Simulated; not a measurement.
# Magnetic state of BaFeO3 from several starts, part 2 of 2

Aim: find out whether BaFeO3 carries moments, and which collinear order costs least.

Plane-wave spin-polarised DFT; first run at PBE with U = 4.5 eV on Fe d; each input names its own settings.

So far, largest site moment (μB): step 2 (order 1, typed as ferro +) 3.54; step 3 (run 2 (antiferro q=(1/2,1/2,1/2) +−)) 3.47.

### 4. Run 3 (antiferro q=(0,1/2,1/2) +−) (continued)

Level of this step: PBE with U = 4.5 eV on Fe d; plane-wave spin-polarised DFT, collinear, PAW, self-consistent single point; PAW set soft_1.

Site moment by atom:

| atom | site moment (μB) |
| --- | --- |
| Ba1 | 0.00 |
| Ba2 | 0.00 |
| Fe3 | 3.49 |
| Fe4 | -3.49 |
| O5 | 0.08 |
| O6 | -0.08 |
| O7 | 0.00 |
| O8 | 0.00 |
| O9 | 0.00 |
| O10 | 0.00 |

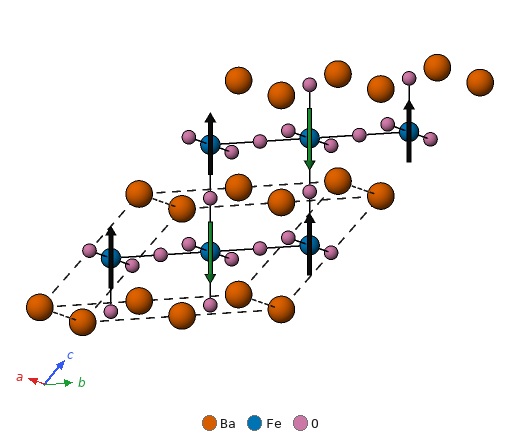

Site moment as arrows, the longest 3.49 μB. Up and down stand for the sign. Arrows give size and sign along the axis of quantisation, drawn up and down the page. The two directions have two colours. 1×1×2 cells are drawn. Some periodic images of atoms are drawn too.

The run ends antiferromagnetic, with moments up to 3.49 μB, 26.0 meV an atom above the first run in free energy.

### 5. Run 4 (antiferro q=(0,0,1/2) +−)

The shells start from the occupation matrices of the lowest run so far, in the hope that the orders share one orbital state.

This order needs a doubled cell of 10 atoms.

This run holds the same structure in another cell (b 7.903 → 3.952 Å, c 5.588 → 7.903 Å, α 45.0 → 90.0°).

Contents of input.yaml:

```yaml
crystal:
  lattice:
    - [3.9515666733, 0.0, 0.0]
    - [0.0, 3.9515666733, 0.0]
    - [0.0, 0.0, 7.9031333466]
  atoms:
    - { symbol: Ba, position: [0.0, 0.0, 0.0] }
    - { symbol: Ba, position: [0.0, 0.0, 0.5] }
    - { symbol: Fe, position: [0.5, 0.5, 0.25], spin: 4.0 }
    - { symbol: Fe, position: [0.5, 0.5, 0.75], spin: -4.0 }
    - { symbol: O, position: [0.0, 0.5, 0.25] }
    - { symbol: O, position: [0.0, 0.5, 0.75] }
    - { symbol: O, position: [0.5, 0.0, 0.25] }
    - { symbol: O, position: [0.5, 0.0, 0.75] }
    - { symbol: O, position: [0.5, 0.5, 0.0] }
    - { symbol: O, position: [0.5, 0.5, 0.5] }
magnetization:
  spin_polarized: true
kpoints:
  mp_grid: { grid: [6, 6, 3] }
hamiltonian:
  xc: pbe
  hubbard:
    occupation_matrices:
      a1_more:
        matrix:
          - [0.9095, 0.0, 0.0, 0.0, 0.0]
          - [0.0, 0.9976, 0.0, 0.0, 0.0]
          - [0.0, 0.0, 0.9976, 0.0, 0.0]
          - [0.0, 0.0, 0.0, 0.9095, 0.0]
          - [0.0, 0.0, 0.0, 0.0, 0.9976]
      a1_less:
        matrix:
          - [0.2967, 0.0, 0.0, 0.0, 0.0]
          - [0.0, 0.1729, 0.0, 0.0, 0.0]
          - [0.0, 0.0, 0.1729, 0.0, 0.0]
          - [0.0, 0.0, 0.0, 0.2967, 0.0]
          - [0.0, 0.0, 0.0, 0.0, 0.1729]
    sites:
      - { site: 2, l: d, u_eff: 4.5, starting_ns: [{ spin: up, occupation_matrix: a1_more }, { spin: down, occupation_matrix: a1_less }] }
      - { site: 3, l: d, u_eff: 4.5, starting_ns: [{ spin: up, occupation_matrix: a1_less }, { spin: down, occupation_matrix: a1_more }] }
    projectors: ortho-atomic
  pseudopotentials: { kind: paw, paw: { folder: soft_1 } }
scf:
  occupations: { method: fermi_dirac, width: 0.05 }
  lower_state_search: "off"
checkpoint:
  write: ground.run
  compress: false
  write_wavefunctions: false
  write_every: 100000
```

Run with:

```sh
dft run input.yaml --threads 4 --pin off --max-ram 8192MiB --backend cpu --events-out ev --progress --plain --runs-dir out
```

Numbers of over 12 decimals in the logs are rounded to 6 here.

The program printed:

```text
[...]
Crystal: 10 atoms, lattice volume = 123.406 Å³
Basis set: ecut = 420 eV, 2435 PW (Γ)
Bands: 58, of which v1, the nominal top of the filled ones, is band 44 counted from 1 (43 counted from 0)
Symmetry: 16 space group operations
[...]
k-points: 20 of 108
[...]
Starting moments: Σ|m| = 8 μB on 2 of 10 sites
[...]
Free energy (F): -24263.695616 eV
[...]
Internal energy: -24263.674175 eV  (E = F + TS)
E sigma→0 (E₀):  -24263.684895 eV
Entropy (-TS):   -0.021441 eV (-2.144 meV/atom)
Fermi energy:    10.644016 eV
[...]
--- Specified on-site occupations, and those of the state reported ---
  electrons in the specified blocks: 11.8478 specified, 11.8895 found
[...]
Occupation matrices written to <dir>
[key lines of the parts left out:]
SCF converged after 15 iterations
Magnetization: 0.0000 μB (44.0000 up, 44.0000 down)
```

It took 3.7 s on 4 threads of Arm Neoverse V2, shared host; peak memory 0.62 GiB.

The run ends antiferromagnetic, with moments up to 3.50 μB, 13.5 meV an atom above the first run in free energy.

### 6. The states side by side

Lowest of the starts tried; no proof of the ground state. Ranking, by row:

```csv
typed order,final state,order kept,energy over the lowest (meV an atom),energy (meV a magnetic atom),largest moment (μB),net moment (μB a cell),atoms
ferro +,ferromagnetic,yes,0,0,3.543,4.057,5
"antiferro q=(0,0,1/2) +-",antiferromagnetic,yes,13.55,67.75,3.501,0,10
"antiferro q=(0,1/2,1/2) +-",antiferromagnetic,yes,26,130,3.491,0,10
"antiferro q=(1/2,1/2,1/2) +-",antiferromagnetic,yes,42.61,213.1,3.473,0,10
```

### 7. Against a Heisenberg model

Couplings from a run on the lowest state (constrained moments), the nearest shells, then any above a tenth of the largest J:

```
 pair  distance (Å)  mean J (meV)  range within the shell (meV)
Fe–Fe          3.95          17.4                             0
Fe–Fe          5.59         -1.07                             0
Fe–Fe          6.84        0.0245                             0
Fe–Fe          7.90          2.19                             0
Fe–Fe          8.84        -0.132                             0
Fe–Fe          9.68        0.0224                             0
```

With E = −Σ J e·e over ordered pairs, summed pair by pair out to 11.18 Å, the orders cost (meV a magnetic atom):

```
                 typed order  self-consistent  from the couplings
                     ferro +              0.0                 0.0
    antiferro q=(0,0,1/2) +-             67.7                51.6
  antiferro q=(0,1/2,1/2) +-            130.0               118.8
antiferro q=(1/2,1/2,1/2) +-            213.1               203.2
```

### 8. Summary of results

```json
{
  "lowest state found": "ferromagnetic (typed ferro +)",
  "largest site moment in that state": "3.54 μB",
  "net moment a cell in that state": "4.06 μB",
  "next state": "antiferromagnetic, 67.7 meV a magnetic atom higher"
}
```

Of the runs that finished, the ferromagnetic state from the start «ferro +» lies lowest, with moments up to 3.54 μB, 68 meV a magnetic atom below the next, an antiferromagnetic state. The moments on Fe change by no more than 2 % between the orders, so they keep their size. The couplings rank the orders as the self-consistent runs do; the largest miss is 16.2 meV, on an order at 67.7 meV.

**Limits.** Only free energies at a smearing of 0.05 eV are compared; with states at the Fermi level the differences shift at zero width. Only 4 distinct collinear end states were compared; further patterns, canted and longer-period orders are not in the ranking. The cell is a computed entry of a database, at its computed volume; whether it is the phase that this substance takes at low temperature was not checked, so the results belong to this structure alone. This state has no gap, for one spin at least. Whether the real crystal is a metal was not checked: correlation or a distortion that this level or cell lacks can open a gap in such compounds, and a U can create order in a metal.

[Logs and program files are shortened in this print: banners, set-up blocks, solver, clock and traceback lines can be left out without a mark of their own.]

[Logs are printed without paths, hosts, clocks, repeated set-up lines and the standing remarks that a program may print on its own settings, such as how far it seeks lower states.]

[Hosts, paths, dates, database ids (printed as entryN), source tags and the programs' standing remarks are cut or masked in the printed files.]

[Where a cell is said to come from a database of computed structures, the database is the Materials Project.]
